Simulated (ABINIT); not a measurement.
# Quasiparticle gap of Mg2Si (Fm-3m) in ABINIT

Wanted: ground state, empty states, screening and self-energy for Mg2Si (Fm-3m).

Program: ABINIT 10.8.3. Level of theory: PBE and many-body steps on it, plane waves. Results are calculated unless marked as measured.

## (1) Set-up

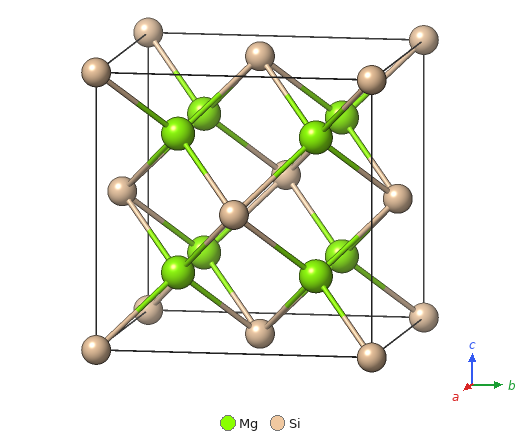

Start, viewed slightly off an axis; magnesium green, silicon light orange. This picture shows the conventional cell, with its axes. Some periodic images of atoms are drawn too.

The cell and positions come from the Crystallography Open Database and are kept as given unless a step says otherwise.

## (2) Ground state

This step: ABINIT 10.8.3; DFT, PBE, plane waves, norm-conserving pseudopotentials.

The ground-state density comes first.

The input, run.abi:

```
acell 3*1.0 Angstrom
rprim 
  -0.000000000000 3.175000000000 3.175000000000
  3.175000000000 -0.000000000000 3.175000000000
  3.175000000000 3.175000000000 -0.000000000000
ntypat 2
znucl 12 14
natom 3
typat 1 1 2
xred 
  0.250000000000 0.250000000000 0.250000000000
  0.750000000000 0.750000000000 0.750000000000
  0.000000000000 0.000000000000 0.000000000000
pp_dirpath "pseudos"
pseudos "Mg.upf, Si.upf"
ecut 38
ngkpt 6 6 6
nshiftk 1
shiftk 0 0 0
kptopt 1
chksymbreak 0
nband 17
occopt 1
tolvrs 1e-10
nstep 60
prtwf 0
optforces 0
optstress 0
indata_prefix "in"
outdata_prefix "out"
tmpdata_prefix "tmp"
```

Started as:

```
OMP_NUM_THREADS=1 mpirun -n 4 abinit run.abi > log
```

Numbers of over 12 decimals in the logs are rounded to 6 here.

The program printed:

```text
.Version 10.8.3 of ABINIT. v10.8.2 released Aug 2026.

 Symmetries : space group Fm -3 m (#225); Bravais cF (face-center cubic)
================================================================================
 Values of the parameters that define the memory need of the present run
     intxc =       0    ionmov =       0      iscf =       7    lmnmax =       6
     lnmax =       6     mgfft =      48  mpssoang =       3    mqgrid =    3001
     natom =       3  nloc_mem =       1    nspden =       1   nspinor =       1
    nsppol =       1      nsym =      48    n1xccc =    2501    ntypat =       2
    occopt =       1   xclevel =       2
-    mband =          17        mffmem =           1         mkmem =           4
       mpw =        4852          nfft =      110592          nkpt =          16
================================================================================
  Rough estimation (10% accuracy) of disk space for files :
================================================================================

--------------------------------------------------------------------------------
------------- Echo of variables that govern the present computation ------------
--------------------------------------------------------------------------------
 -outvars: echo values of preprocessed input variables --------
            acell      1.8897261259E+00  1.8897261259E+00  1.8897261259E+00 Bohr

      chksymbreak           0
             ecut      3.80000000E+01 Hartree
-          fftalg         312

              ixc     -101130
              kpt      0.00000000E+00  0.00000000E+00  0.00000000E+00
                       1.66666667E-01  0.00000000E+00  0.00000000E+00
                       3.33333333E-01  0.00000000E+00  0.00000000E+00
                       5.00000000E-01  0.00000000E+00  0.00000000E+00
                       1.66666667E-01  1.66666667E-01  0.00000000E+00
                       3.33333333E-01  1.66666667E-01  0.00000000E+00
                       5.00000000E-01  1.66666667E-01  0.00000000E+00
                      -3.33333333E-01  1.66666667E-01  0.00000000E+00
                      -1.66666667E-01  1.66666667E-01  0.00000000E+00
   [... 5 further rows ...]
                      -3.33333333E-01  3.33333333E-01  1.66666667E-01
                      -3.33333333E-01  5.00000000E-01  1.66666667E-01
         kptrlatt        6    0    0      0    6    0      0    0    6
          kptrlen      5.09106738E+01
P           mkmem           4
            natom           3
            nband          17
            ngfft          48      48      48
             nkpt          16
            nstep          60
             nsym          48
           ntypat           2
              occ      2.000000  2.000000  2.000000  2.000000  2.000000  2.000000
                       2.000000  2.000000  2.000000  2.000000  2.000000  2.000000
                       0.000000  0.000000  0.000000  0.000000  0.000000
        optforces           0
        optstress           0
            prtwf           0
            rprim     -0.0000000000E+00  3.1750000000E+00  3.1750000000E+00
[...]
spgroup         225

           tolvrs      1.00000000E-10

             xred      2.5000000000E-01  2.5000000000E-01  2.5000000000E-01
[...]
znucl       12.00000   14.00000

================================================================================

 chkinp: Checking input parameters for consistency.

================================================================================
== DATASET  1 ==================================================================
-   mpi_nproc: 4, omp_nthreads: 1 (-1 if OMP is not activated)

--- !DatasetInfo
iteration_state: {dtset: 1, }
dimensions: {natom: 3, nkpt: 16, mband: 17, nsppol: 1, nspinor: 1, nspden: 1, mpw: 4852, }
cutoff_energies: {ecut:  38.0, pawecutdg:  -1.0, }
electrons: {nelect:   2.40000000E+01, charge:   0.00000000E+00, occopt:   1.00000000E+00, tsmear:   1.00000000E-02, }

 Real(R)+Recip(G) space primitive vectors, cartesian coordinates (Bohr,Bohr^-1):
 R(1)=  0.0000000  5.9998804  5.9998804  G(1)= -0.0833350  0.0833350  0.0833350
 R(2)=  5.9998804  0.0000000  5.9998804  G(2)=  0.0833350 -0.0833350  0.0833350
 R(3)=  5.9998804  5.9998804  0.0000000  G(3)=  0.0833350  0.0833350 -0.0833350
 Unit cell volume ucvol=  4.3197418E+02 bohr^3
 Angles (23,13,12)=  6.00000000E+01  6.00000000E+01  6.00000000E+01 degrees

 getcut: wavevector=  0.0000  0.0000  0.0000  ngfft=  48  48  48
         ecut(hartree)=     38.000   => boxcut(ratio)=   2.03858

--- Pseudopotential description ------------------------------------------------
- Mg Generated using ONCVPSP code by D. R. Hamann
- 12.00000  10.00000  171031                  znucl, zion, pspdat
12 -101130 1 -1 1510                          pspcod,pspxc,lmax,lloc,mmax
     nproj     2     2     0
  pspatm : epsatm=    9.22893308
         --- l  ekb(1:nproj) -->
[...]
pspatm: atomic psp has been read  and splines computed

- Si Generated using ONCVPSP code by D. R. Hamann
- 14.00000   4.00000  171031                  znucl, zion, pspdat
12 -101130 2 -1 1510                          pspcod,pspxc,lmax,lloc,mmax
     nproj     2     2     2
  pspatm : epsatm=    9.34321561
         --- l  ekb(1:nproj) -->
[...]
pspatm: atomic psp has been read  and splines computed

   6.67225963E+02                                ecore*ucvol(ha*bohr**3)
--------------------------------------------------------------------------------

_setup2: Arith. and geom. avg. npw (full set) are    4834.755    4834.745

================================================================================

--- !BeginCycle
iteration_state: {dtset: 1, }
solver: {iscf: 7, nstep: 60, nline: 4, wfoptalg: 0, }
tolerances: {tolvrs: 1.00E-10, }

     iter   Etot(hartree)      deltaE(h)  residm     vres2
 ETOT  1  -122.95561708975    -1.230E+02 2.446E-01 2.192E+02
 ETOT  2  -123.03980358774    -8.419E-02 4.649E-03 2.455E+00
 ETOT  3  -123.04006110809    -2.575E-04 9.601E-04 7.374E-02
 ETOT  4  -123.04006924573    -8.138E-06 4.068E-04 6.448E-03
 ETOT  5  -123.04007080526    -1.560E-06 9.430E-05 3.578E-04
 ETOT  6  -123.04007083043    -2.517E-08 1.900E-04 2.464E-05
 ETOT  7  -123.04007083137    -9.408E-10 2.941E-05 7.412E-07
 ETOT  8  -123.04007083139    -2.133E-11 5.923E-05 6.525E-09
 ETOT  9  -123.04007083140    -5.215E-12 8.535E-06 5.730E-11

 At SCF step    9       vres2   =  5.73E-11 < tolvrs=  1.00E-10 =>converged.

--- !ResultsGS
iteration_state: {dtset: 1, }
comment   : Summary of ground state results
lattice_vectors:
- [ -0.0000000,   5.9998804,   5.9998804, ]
- [  5.9998804,  -0.0000000,   5.9998804, ]
- [  5.9998804,   5.9998804,  -0.0000000, ]
lattice_lengths: [   8.48511,    8.48511,    8.48511, ]
lattice_angles: [ 60.000,  60.000,  60.000, ] # degrees, (23, 13, 12)
lattice_volume:   4.3197418E+02
convergence: {deltae: -5.215E-12, res2:  5.730E-11, residm:  8.535E-06, diffor:  0.000E+00, }
etotal    :  -1.23040071E+02
entropy   :   0.00000000E+00
fermie    :   1.51128634E-01
cartesian_stress_tensor: null
pressure_GPa: null
xred      :
- [  2.5000E-01,   2.5000E-01,   2.5000E-01, Mg]
- [  7.5000E-01,   7.5000E-01,   7.5000E-01, Mg]
- [  0.0000E+00,   0.0000E+00,   0.0000E+00, Si]
cartesian_forces: null
force_length_stats: {min: null, max: null, mean: null, }

 Integrated electronic density in atomic spheres:
 ------------------------------------------------
 Atom  Sphere_radius  Integrated_density
[...]
2        2.00000          8.29903553
    3        2.00000          1.73912541
================================================================================

 ----iterations are completed or convergence reached----

 Mean square residual over all n,k,spin=   80.745E-09; max=  85.352E-07
 reduced coordinates (array xred) for    3 atoms
       0.250000000000      0.250000000000      0.250000000000
       0.750000000000      0.750000000000      0.750000000000
       0.000000000000      0.000000000000      0.000000000000
 rms dE/dt=  0.0000E+00; max dE/dt=  0.0000E+00; dE/dt below (all hartree)
    1       0.000000000000      0.000000000000      0.000000000000
    2       0.000000000000      0.000000000000      0.000000000000
    3       0.000000000000      0.000000000000      0.000000000000

 cartesian coordinates (angstrom) at end:
    1      1.587500     1.587500     1.587500
    2      4.762500     4.762500     4.762500
    3      0.000000     0.000000     0.000000
 length scales=  1.889726125908  1.889726125908  1.889726125908 bohr
              =  1.000000000000  1.000000000000  1.000000000000 angstroms
 prteigrs : about to open file out_EIG
 Fermi (or HOMO) energy (hartree) =   0.15113   Average Vxc (hartree)=  -0.32806
 Eigenvalues (hartree) for nkpt=  16  k points:
 kpt#   1, nband= 17, wtk=  0.00463, kpt=  0.0000  0.0000  0.0000 (reduced coord)
  -2.64100   -2.64089   -1.42005   -1.42005   -1.42005   -1.41952   -1.41952   -1.41952
  -0.18403    0.15113    0.15113    0.15113    0.21953    0.24535    0.24535    0.24535
   0.35959
 prteigrs : prtvol=0 or 1, do not print more k-points.

--- !EnergyTerms
iteration_state     : {dtset: 1, }
comment             : Components of total free energy in Hartree
kinetic             :  6.94273588482945E+01
hartree             :  4.62183647429201E+01
xc                  : -1.74090552035716E+01
Ewald energy        : -5.56922155105873E+01
psp_core            :  1.54459686978401E+00
local_psp           : -1.31589280604724E+02
non_local_psp       : -3.55398399735147E+01
total_energy        : -1.23040070831399E+02
total_energy_eV     : -3.34809089112606E+03
band_energy         : -2.74835027617157E+01

== END DATASET(S) ==============================================================
================================================================================

 -outvars: echo values of variables after computation  --------
           etotal     -1.2304007083E+02
            nband          17
             nkpt          16
          spgroup         225
 [... the other variables as echoed above ...]

 Calculation completed.
```

Run time: 9.4 s. Hardware: 4 MPI ranks of Intel Xeon 6975P-C (Granite Rapids), shared host; peak memory 0.38 GiB; 37 s of CPU time.

Numbers from this step:

| Item | Value |
| --- | --- |
| total energy | -3348.0909 eV |
| gap | 0.2027 eV |
| k of the valence top | 0, 0, 0 |
| k of the conduction bottom | 0.5, 0.5, 0 |
| least direct gap | 1.861 eV |

The gap is indirect, with the least direct gap 1.66 eV higher.

[end of part 1 of 3]

[Paths, hosts, dates, memory and timing lines, banners, echoed tables and standing remarks are left out of the program output.]

[Logs are printed without paths, hosts, clocks, repeated set-up lines and the standing remarks that a program may print on its own settings, such as how far it seeks lower states.]

[Runs of the session that timed out or met a known fault of the program may be left out.]

[Hosts, paths, dates, database ids (printed as entryN), source tags and the programs' standing remarks are cut or masked in the printed files.]

[G0W0 gaps are taken among the corrected bands and points alone; a level outside them can change the order at an edge.]

[Where the unnamed code stands beside ABINIT at settings called matched, ABINIT's density can come from a denser mesh and the files from another edition; pairs whose starting gaps differed by over 0.03 eV were left out, so agreement reads better than it is.]
